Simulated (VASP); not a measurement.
## Driving VASP from ASE on CoPtO2

Do ASE scripts that read CoPtO2 from different structure formats give one answer, and do several routes find one equilibrium volume? All runs use PBE. Left out of this account: 1 further run (fields: a reference on another mesh). The start is a computed cell from the Materials Project.

Calculated with VASP 6.6.1; PBE, spin-polarised from a ferromagnetic start (one magnetic atom a cell); plane waves and PAW (Co, Pt, O), in the first sound run; inputs show where later runs differ.

## Step 1: Starting point

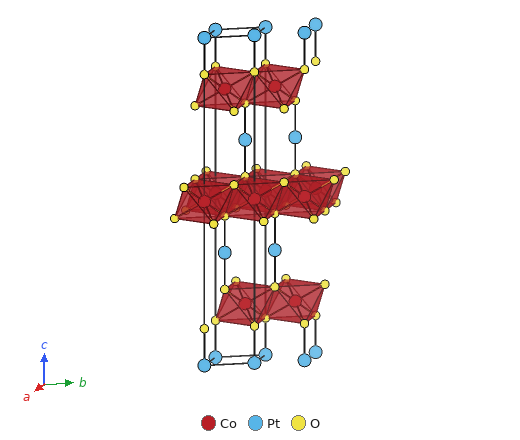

The cell as given, slightly off an axis (cobalt red, platinum blue, oxygen yellow). 1×2×1 cells are drawn. This picture shows the conventional cell, with its axes. Some periodic images of atoms are drawn too.

As a file:

```
Co Pt O
1.0
     1.41227    2.44612    0.00000
    -1.41227    2.44612    0.00000
     0.00000   -1.63075    5.93939
Co Pt O
1 1 2
Direct
  0.50000 0.50000 0.50000
  0.00000 0.00000 0.00000
  0.88776 0.88776 0.66327
  0.11224 0.11224 0.33673
```

## Step 2: Total energy, forces and stress (PBE, through ASE)

A single point through ASE, with the structure typed into the script.

File run.py:

```python
import numpy as np
from ase.calculators.vasp import Vasp
from ase import Atoms
from ase.dft.bandgap import bandgap

atoms = Atoms(['Co', 'Pt', 'O', 'O'],
              cell=[[1.41226992, 2.44612325, 0.0], [-1.41226992, 2.44612325, 0.0], [0.0, -1.63074883, 5.93938911]],
              scaled_positions=[[0.5, 0.5, 0.5], [0.0, 0.0, 0.0], [0.88775597, 0.88775597, 0.66326791], [0.11224403, 0.11224403, 0.33673209]],
              pbc=True)

calc = Vasp(
    xc='pbe',
    pp='PBE',
    prec='Accurate',
    encut=520,
    ediff=1e-06,
    nelm=100,
    ismear=-1,
    sigma=0.05,
    lreal=False,
    algo='Normal',
    nbands=25,
    ispin=2,
    lasph=True,
    lmaxmix=4,
    lorbit=11,
    lwave=False,
    lcharg=False,
    kpar=4,
    isif=2,
    pp_version='64',
    setups={'Co': '', 'Pt': '', 'O': ''},
    kpts=(12, 12, 12),
    gamma=True,
    txt='vasp.out',
    magmom=[2.0, 0.0, 0.0, 0.0],
)
atoms.calc = calc

print("energy (eV):", round(atoms.get_potential_energy(), 6))
print("Fermi level (eV):", round(calc.get_fermi_level(), 4))
print("forces (eV/A):")
print(np.round(atoms.get_forces(), 4))
print("stress (GPa, Voigt, tension positive):", np.round(atoms.get_stress() * 160.21766, 3))
print("magnetic moment (muB):", round(atoms.get_magnetic_moment(), 3))
gap, p1, p2 = bandgap(calc, direct=False)
print("gap on the mesh (eV):", round(gap, 4))
```

Potentials, in the order of the species: Co, Pt and O (PBE family, release 64).

Run with:

```console
> export ASE_VASP_COMMAND="mpirun -np 4 vasp_std"
> python run.py
```

The program printed:

```text
energy (eV): -26.411464
Fermi level (eV): 8.8251
forces (eV/A):
[[-0.      0.      0.    ]
 [ 0.      0.      0.    ]
 [ 0.      0.      0.0506]
 [ 0.     -0.     -0.0506]]
stress (GPa, Voigt, tension positive): [-5.961 -5.961 -7.15  -0.     0.    -0.   ]
magnetic moment (muB): -0.0
gap on the mesh (eV): 0.0
```

Wall time 84 s (4 MPI ranks of Intel Xeon Platinum 8259CL at 2.50GHz (Skylake/Cascade Lake), shared host); peak memory 1.7 GiB; 5.5 min of CPU time.

Lines that name or quote the potential files are left out of all logs, and their timing lines are given in words.

The INCAR that ASE wrote:

```
ENCUT = 520.000000
SIGMA = 0.050000
EDIFF = 1.00e-06
ALGO = Normal
GGA = PE
PREC = Accurate
ISIF = 2
ISMEAR = -1
ISPIN = 2
KPAR = 4
LMAXMIX = 4
LORBIT = 11
NBANDS = 25
NELM = 100
MAGMOM = 1*2.0000 3*0.0000
LASPH = .TRUE.
LCHARG = .FALSE.
LWAVE = .FALSE.
LREAL = .FALSE.
```

ASE turned this into the KPOINTS:

```
KPOINTS created by Atomic Simulation Environment
0
Gamma
12 12 12
0 0 0
```

VASP's own log, vasp.out:

```text
[banner, memory and clock lines left out]
running    4 mpi-ranks, on    1 nodes
 distrk:  each k-point on    1 cores,    4 groups
 distr:  one band on    1 cores,    1 groups

 POSCAR found type information on POSCAR CoPtO
 POSCAR found :  3 types and       4 ions
 LDA part: xc-table for (Slater+PW92), standard interpolation
 POSCAR, INCAR and KPOINTS ok, starting setup
 FFT: planning ... GRIDC
 FFT: planning ... GRID_SOFT
 FFT: planning ... GRID
 WAVECAR not read
 entering main loop
       N       E                     dE             d eps       ncg     rms          rms(c)
DAV:   1     0.239370156212E+03    0.23937E+03   -0.15006E+04 19180   0.137E+03
DAV:   2    -0.123487167149E+02   -0.25172E+03   -0.22567E+03 20022   0.333E+02
DAV:   3    -0.307036881765E+02   -0.18355E+02   -0.17685E+02 22741   0.999E+01
DAV:   4    -0.309853310998E+02   -0.28164E+00   -0.28116E+00 22000   0.124E+01
DAV:   5    -0.309909937959E+02   -0.56627E-02   -0.56621E-02 23804   0.180E+00    0.301E+01
DAV:   6    -0.391329332333E+02   -0.81419E+01   -0.78116E+01 22316   0.110E+02    0.529E+01
DAV:   7    -0.272246553333E+02    0.11908E+02   -0.24216E+01 25288   0.953E+01    0.149E+01
DAV:   8    -0.264797380044E+02    0.74492E+00   -0.44225E+00 27818   0.362E+01    0.839E+00
DAV:   9    -0.264227925001E+02    0.56946E-01   -0.83854E-01 24574   0.996E+00    0.279E+00
DAV:  10    -0.264195670830E+02    0.32254E-02   -0.77498E-02 25990   0.300E+00    0.107E+00
DAV:  11    -0.264167621310E+02    0.28050E-02   -0.13325E-02 25692   0.131E+00    0.412E-01
DAV:  12    -0.264170298084E+02   -0.26768E-03   -0.14401E-03 26362   0.385E-01    0.232E-01
DAV:  13    -0.264168650378E+02    0.16477E-03   -0.21803E-04 27440   0.192E-01    0.151E-01
DAV:  14    -0.264168166295E+02    0.48408E-04   -0.63768E-05 26835   0.973E-02    0.785E-02
DAV:  15    -0.264168081050E+02    0.85245E-05   -0.17820E-05 26838   0.468E-02    0.405E-02
DAV:  16    -0.264168083279E+02   -0.22294E-06   -0.37170E-06 19651   0.189E-02
   1 F= -.26416808E+02 E0= -.26411464E+02  d E =-.106891E-01  mag=    -0.0001
```

Parts of OUTCAR (step 2):

```text
ion  position               nearest neighbor table
   1  0.500  0.500  0.500-   3 1.90   4 1.90   4 1.90   4 1.90   3 1.90   3 1.90
   2  0.000  0.000  0.000-   3 2.00   4 2.00
   3  0.888  0.888  0.663-   1 1.90   1 1.90   1 1.90   2 2.00
   4  0.112  0.112  0.337-   1 1.90   1 1.90   1 1.90   2 2.00

  LATTYP: Found a trigonal (rhomboedric) cell.
 ALAT       =     6.1591951399
 COS(alpha) =     0.8948480127

 Subroutine GETGRP returns: Found 12 space group operations
 (whereof 12 operations were pure point group operations)

The static configuration has the point symmetry D_3d.

 Found    189 irreducible k-points:

   k-points           NKPTS =    189   k-points in BZ     NKDIM =    189   number of bands    NBANDS=     25

   dimension x,y,z NGX =    24 NGY =   24 NGZ =   48
   dimension x,y,z NGXF=    48 NGYF=   48 NGZF=   96

   ENCUT  =  520.0 eV  38.22 Ry    6.18 a.u.   5.25  5.25 11.45*2*pi/ulx,y,z

   NELECT =      31.0000    total number of electrons

 k-points in reciprocal lattice and weights: KPOINTS created by Atomic Simulation Env
   0.00000000  0.00000000  0.00000000       0.001
   0.08333333 -0.00000000 -0.00000000       0.003
   0.16666667 -0.00000000  0.00000000       0.003
   0.25000000 -0.00000000  0.00000000       0.003
   0.33333333  0.00000000  0.00000000       0.003
   0.41666667 -0.00000000  0.00000000       0.003
   0.50000000 -0.00000000  0.00000000       0.002
   0.08333333  0.08333333 -0.00000000       0.003
   0.16666667  0.08333333  0.00000000       0.007
[...]
0.16666667  0.08333333  0.41666667       0.003
   0.00000000  0.00000000  0.50000000       0.001

 average (electrostatic) potential at core
       1 -80.5258       2 -65.6574       3 -68.4259       4 -68.4259

 E-fermi :   8.8251

 spin component 1
 k-point     1 :       0.0000    0.0000    0.0000
  band No.  band energies     occupation
    ...
     12       6.8040      1.00000
     13       6.8040      1.00000
     14       7.1217      1.00000
     15       7.1217      1.00000
     16       7.2207      1.00000
     17      10.6170      0.00000
     18      10.6171      0.00000
     19      11.5175      0.00000
     20      14.2843      0.00000
     21      17.7724      0.00000
    ...

 k-point     2 :       0.0833   -0.0000   -0.0000
  band No.  band energies     occupation
    ...
     12       6.7143      1.00000
     13       6.8384      1.00000
     14       7.0992      1.00000
     15       7.2661      1.00000
     16       7.2684      1.00000
     17      10.4552      0.00000
     18      10.5520      0.00000
     19      11.6306      0.00000
     20      14.7057      0.00000
     21      17.9689      0.00000
    ...

 k-point     3 :       0.1667   -0.0000    0.0000
  band No.  band energies     occupation
    ...
     12       6.3140      1.00000
     13       6.8354      1.00000
     14       7.1220      1.00000
     15       7.4293      1.00000
     16       7.5975      1.00000
     17      10.1076      0.00000
     18      10.3882      0.00000
     19      11.8696      0.00000
     20      15.7322      0.00000
     21      18.5181      0.00000
    ...

 k-point     4 :       0.2500   -0.0000    0.0000
  band No.  band energies     occupation
    ...
     12       6.8243      1.00000
     13       6.9502      1.00000
     14       7.1379      1.00000
     15       7.6088      1.00000
     16       7.8470      1.00000
     17       9.8126      0.00000
     18      10.2088      0.00000
     19      12.0449      0.00000
     20      16.9637      0.00000
     21      19.2064      0.00000
    ...

 k-point     5 :       0.3333    0.0000    0.0000
  band No.  band energies     occupation
    ...
     12       6.9181      1.00000
     13       7.3560      1.00000
     14       7.7255      1.00000
     15       7.7593      1.00000
     16       7.8785      1.00000
     17       9.7156      0.00000
     18      10.1021      0.00000
     19      12.0472      0.00000
     20      17.9959      0.00000
     21      18.8772      0.00000
    ...

 k-point     6 :       0.4167   -0.0000    0.0000
  band No.  band energies     occupation
    ...
     12       7.1002      1.00000
     13       7.7017      1.00000
     14       7.7436      1.00000
     15       8.4529      0.99942
     16       8.7333      0.86239
     17       9.7717      0.00000
     18      10.0774      0.00000
     19      11.7690      0.00000
     20      16.8424      0.00000
     21      18.6118      0.00000
    ...

  Total        1.5266963      1.5266962      1.8312640      0.0000000      0.0000000     -0.0000000
  in kB       59.6067445     59.6067443     71.4979729      0.0000000      0.0000000     -0.0000000
  external PRESSURE =      63.5704872 kB  Pullay stress =       0.0000000 kB

  energy-cutoff  :      520.00
  volume of cell :       41.04
      direct lattice vectors                 reciprocal lattice vectors
     1.412269920  2.446123250  0.000000000     0.354039970  0.204405072  0.056122494
    -1.412269920  2.446123250  0.000000000    -0.354039970  0.204405072  0.056122494
     0.000000000 -1.630748830  5.939389110     0.000000000  0.000000000  0.168367484

 POSITION                                       TOTAL-FORCE (eV/Angst)
 -----------------------------------------------------------------------------------
      0.00000      1.63075      2.96969        -0.000000      0.000000      0.000000
      0.00000      0.00000      0.00000         0.000000      0.000000      0.000000
      0.00000      3.26150      3.93941         0.000000      0.000000      0.050625
      0.00000      0.00000      1.99998         0.000000     -0.000000     -0.050625
 -----------------------------------------------------------------------------------
    total drift:                                0.000000      0.000000     -0.000000

  FREE ENERGIE OF THE ION-ELECTRON SYSTEM (eV)
  ---------------------------------------------------
  free  energy   TOTEN  =       -26.4168083279 eV

  energy  without entropy=      -26.4061192302  energy(sigma->0) =      -26.41146378

 total charge
# of ion       s       p       d       tot
------------------------------------------
    1        0.432   0.668   7.364   8.464
    2        0.649   0.573   8.010   9.232
    3        1.557   3.458   0.000   5.016
    4        1.557   3.458   0.000   5.016
--------------------------------------------------
tot          4.195   8.158  15.374  27.727

 magnetization (x)
# of ion       s       p       d       tot
------------------------------------------
    1       -0.000  -0.000  -0.000  -0.000
    2       -0.000  -0.000  -0.000  -0.000
    3        0.000   0.000   0.000   0.000
    4        0.000   0.000   0.000   0.000
--------------------------------------------------
tot         -0.000   0.000  -0.000  -0.000

[... 6 further parts left out ...]
```

The moments of the start collapse, so the state is non-magnetic; other starts or orders were not tried. At this level the cell is under a pressure of 6.4 GPa, so at these settings it is away from equilibrium. Oxides and halides of Co are often magnetic insulators, and a metal at this level, without U or exact exchange, may be an artefact.

Numbers from this step:

* electronic steps: 16
* electrons: 31
* bands: 25
* irreducible k points: 189
* symmetry operations: 12
* free energy (TOTEN): -26.42 eV
* energy at zero smearing: -26.41 eV
* Fermi energy: 8.825 eV
* pressure: 6.357 GPa
* metallic: yes

The spin moment in the PAW sphere vanishes on all atoms.

Force by atom:

```csv
atom,x (eV/Å),y (eV/Å),z (eV/Å),size
Co1,0.0000,0.0000,0.0000,0.0000
Pt2,0.0000,0.0000,0.0000,0.0000
O3,0.0000,0.0000,0.0506,0.0506
O4,0.0000,0.0000,-0.0506,0.0506
```

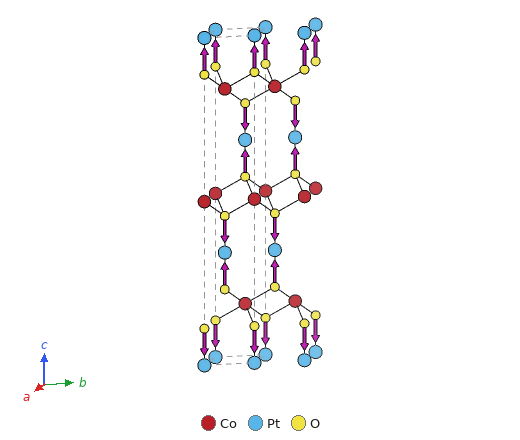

Force as arrows, the longest 0.0506 eV/Å. 1×2×1 conventional cells are drawn. Some periodic images of atoms are drawn too.

The pressure is 6.36 GPa and the largest force 0.051 eV/Å, so the cell is not at a minimum at these settings.

[end of part 1 of 5]

[Lines on the potential files, build, host, timing and source positions are cut from VASP's logs without a mark.]

[Logs are printed without paths, hosts, clocks, repeated set-up lines and the standing remarks that a program may print on its own settings, such as how far it seeks lower states.]

[Hosts, paths, dates, database ids (printed as entryN), source tags and the programs' standing remarks are cut or masked in the printed files.]

[A measured line is paired with the nearest computed mode of its activity, which favours agreement.]

[In band tables of VASP the shares of atoms and orbitals are scaled to a sum of 1 inside the atoms' spheres.]
